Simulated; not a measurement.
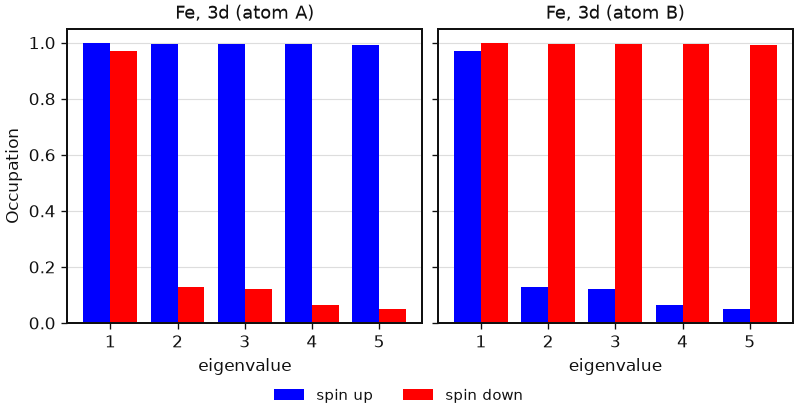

Eigenvalues of the local occupation matrix of the d shell, one panel for each unlike atom (Löwdin-orthogonalised atomic projectors).

Structure: FeO, space group R-3m (No. 166), 4 atoms in the cell, FeO type.

Level of theory: DFT LDA+U, scalar-relativistic, plane waves, PAW, Ueff = 3 eV on Fe d, spin-polarised, 12×12×6 k mesh, 420 eV cutoff, Gaussian smearing of 0.05 eV.

Question: How many states of the shell are filled, counting eigenvalues over 0.6?

Answer: Counting eigenvalues over 0.6 as filled, Fe (atom A) has 6 filled d states (d⁶), 5 up and 1 down, high spin; the eigenvalues sum to 6.3; Fe (atom B) has 6 filled d states (d⁶), 1 up and 5 down, high spin; the eigenvalues sum to 6.3. The small eigenvalues come from mixing with neighbours' orbitals.

A lower state was found for this cell. The cell is at −6 GPa in this functional. Open shells can settle in several states, and this one need not be the lowest.

The run behind this (4 atoms in its input, 2 SCF iterations) needed 9 s of wall time on 4 threads of Intel Xeon 6975P-C (Granite Rapids), with a peak memory of 1.3 GiB. The host was shared, so the time is rough. The program was a development build.
